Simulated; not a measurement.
## STM study: TaP(001) (I4_1md bulk, the cell from a database of computed structures, not from a measurement, 8 atomic planes (those closer than 0.6 Å count as one), 9 Å, Ta-terminated)

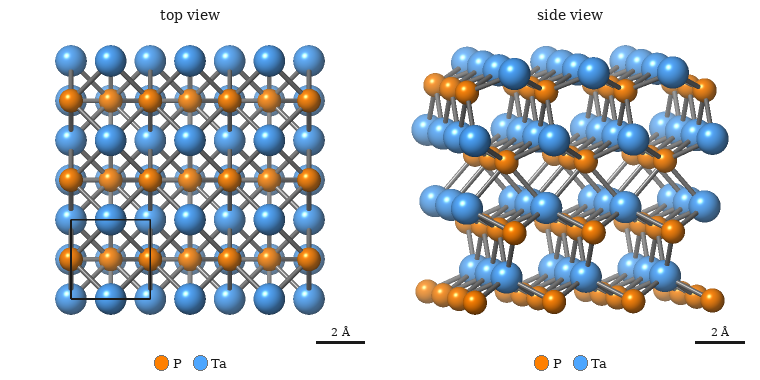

The relaxed structure from above and from the side.

These are results of DFT PBE, scalar-relativistic, plane waves, PAW, not measurements. Cutoff 420 eV, 18 × 18 k-points, Gaussian smearing 0.05 eV, dipole correction. The slab is a cut without reconstruction beyond its cell, at the source's lattice constants, with its lower half held fixed and the rest relaxed. No spin polarisation. Spin–orbit coupling is left out; with Ta it can shift levels and gaps. The run couldn't confirm all of its levels under its output density. The run warns that the functional's potential is rough in the thin density of the vacuum, where the tip is; weak contrasts and barriers may feel it.

Images follow the Tersoff–Hamann model: the current is the local density of the sample's states between the Fermi level and the bias, at the tip's centre. Bias windows are sharp sums over the levels of the k mesh.

```yaml
crystal:
  lattice:
    - [3.32500, 0.00000, 0.00000]
    - [0.00000, 3.32500, 0.00000]
    - [0.00000, 0.00000, 29.49926]
  atoms:
    - { symbol: P, position: [0.00000, 0.00000, 0.33899] }
    - { symbol: Ta, position: [0.50000, 0.50000, 0.37114] }
    - { symbol: P, position: [0.50000, 0.00000, 0.43562] }
    - { symbol: Ta, position: [0.00000, 0.50000, 0.46776] }
    - { symbol: P, position: [0.50000, 0.50000, 0.53211] }
    - { symbol: Ta, position: [0.00000, 0.00000, 0.56483] }
    - { symbol: P, position: [0.00000, 0.50000, 0.62988] }
    - { symbol: Ta, position: [0.50000, 0.00000, 0.65798] }
```

## 1. One image

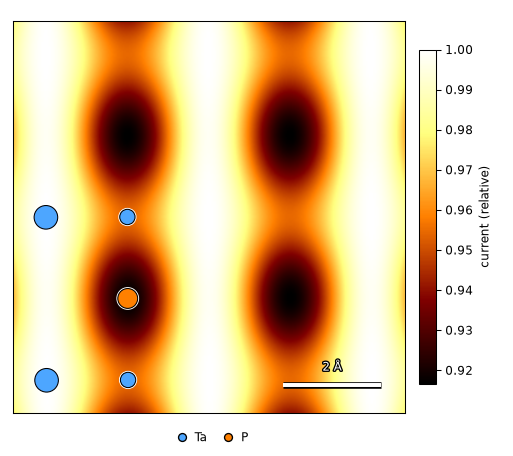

Constant-height image 4.0 Å above the topmost atom of this surface, sample bias −0.25 V. The atoms seen from above are drawn over one corner (deeper ones smaller).

Q: Which atoms or sites appear bright, which dark, and how strong is the contrast?

A: The brightest spots lie over the top Ta atoms; the darkest points are over the P atoms 0.8 Å below the top plane. The brightest point carries 1.1 times the current of the darkest. So weak a contrast (1.09 times) depends on the k-mesh and on the tip.

## 2. Approach curves

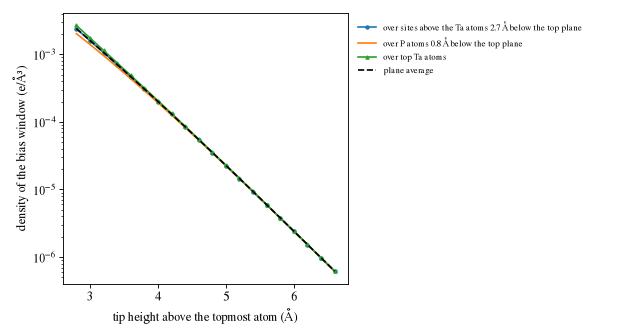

Approach curves over this surface at a sample bias of −1.00 V.

Q: Estimate the decay constant and the apparent barrier, and compare with the vacuum level, which the run puts 4.41 eV above zero bias.

A: Near 4 Å the plane average falls as exp(−2.13 z/Å), a factor of 8.4 per ångström, which gives an apparent barrier of 4.3 eV (0.952 eV Å² times the slope squared). The curve is still bending at 4 Å, since the potential hasn't yet risen to the vacuum level: further out the slope reaches 2.26 per Å, an apparent barrier of 4.9 eV. That far value is above 4.41 eV. At 4 Å the 0.25 eV of states nearest the highest filled state carry 52 % of the density.

## 3. Bias series

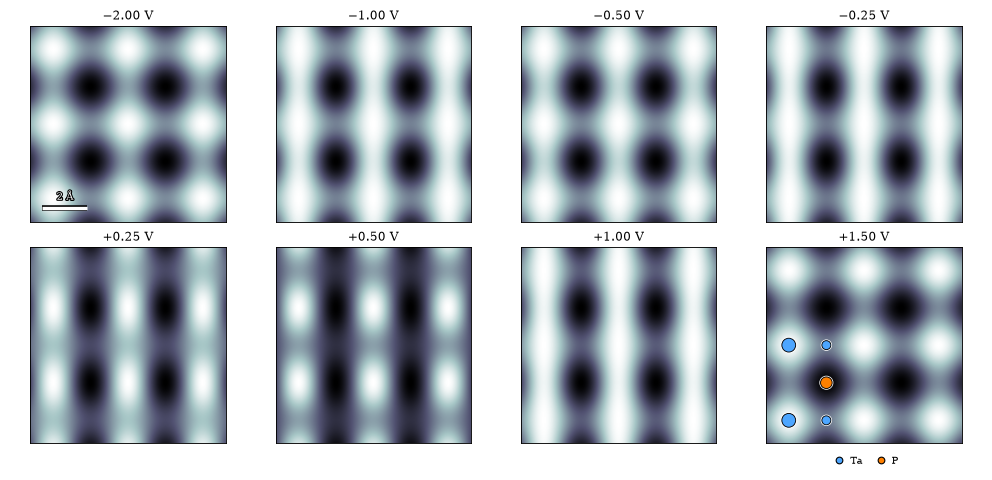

Constant-height images of this surface at 8 sample biases, each on its own colour scale; the last has the atoms seen from above drawn over one corner (deeper ones smaller).

Q: How do the images change with bias?

A:
```
   bias  height (Å)  bright/dark                                brightest over
−2.00 V         3.5          1.2                                  top Ta atoms
−1.00 V         3.5          1.1                                  top Ta atoms
−0.50 V         3.5          1.2                                  top Ta atoms
−0.25 V         3.5          1.2                                  top Ta atoms
+0.25 V         3.5          1.3  points 1.7 Å to the side of the top Ta atoms
+0.50 V         3.5          1.5  points 1.7 Å to the side of the top Ta atoms
+1.00 V         3.5          1.5                                  top Ta atoms
+1.50 V         3.5          1.8                                  top Ta atoms
```

The slab has states at the Fermi level, so this model gives a current down to small biases. Its work function (top face) is 4.41 eV.

The weakest contrasts here depend on the k mesh and on the tip.

Of two timed runs behind this (inputs of 8 atoms), the shorter took 5.1 min of wall time and the longer 7.1 min, on one thread of Arm Neoverse N1. Of these: PBE relaxation, 5.1 min. Launch command: `dft run input.yaml --threads 1 --pin off --max-ram 2211MiB --backend cpu --events-out ev --progress --plain --runs-dir out`. The hosts were shared with other jobs. The program was a development build.
